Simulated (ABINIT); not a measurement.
# W: Eliashberg function

Tungsten (W) in the cubic space group Im3̄m, with a = 3.155 Å. Computed with PBEsol in ABINIT: phonons by linear response on 4 × 4 × 4 wavevectors, at the computed lattice constants.

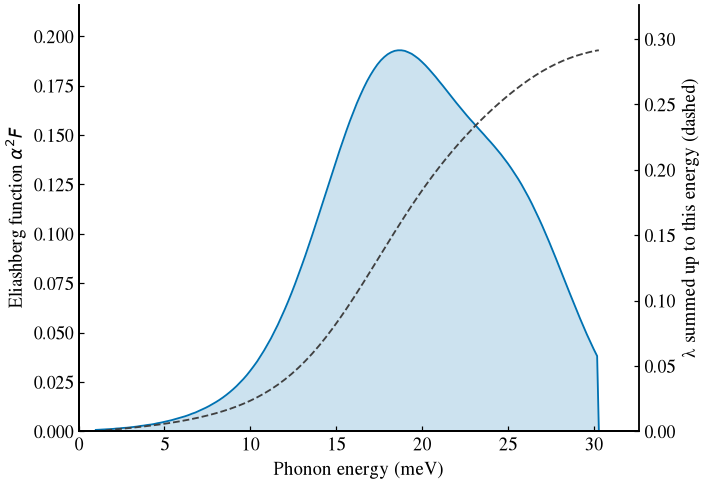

α²F counts the phonons at each energy, weighted by how strongly they scatter electrons at the Fermi level; λ is twice the integral of α²F(ω)/ω. The dashed line ends at λ = 0.28. Half of it comes from phonons under 18.1 meV. The logarithmic mean of the phonon energies, weighted by the coupling, is 16.9 meV.

Spin–orbit coupling is left out; with W in the crystal it can change these values noticeably.

Wall times in the study that this comes from, which may hold more runs than are used here (ABINIT, PBEsol, W, 1 atom, cutoff 31 Ha), all on 8 MPI ranks of Arm Neoverse V1, shared host:

| run | k-mesh | q-mesh | wall time |
| --- | --- | --- | --- |
| single point | 12×12×12 | – | 5.5 s |
| phonons by linear response | 12×12×12 | 4×4×4 | 13 min |
| electron-phonon coupling | 24×24×24 | 4×4×4 | 45 s |

Each time is that of one step. Some steps read the files of earlier runs, which need not all be listed here.
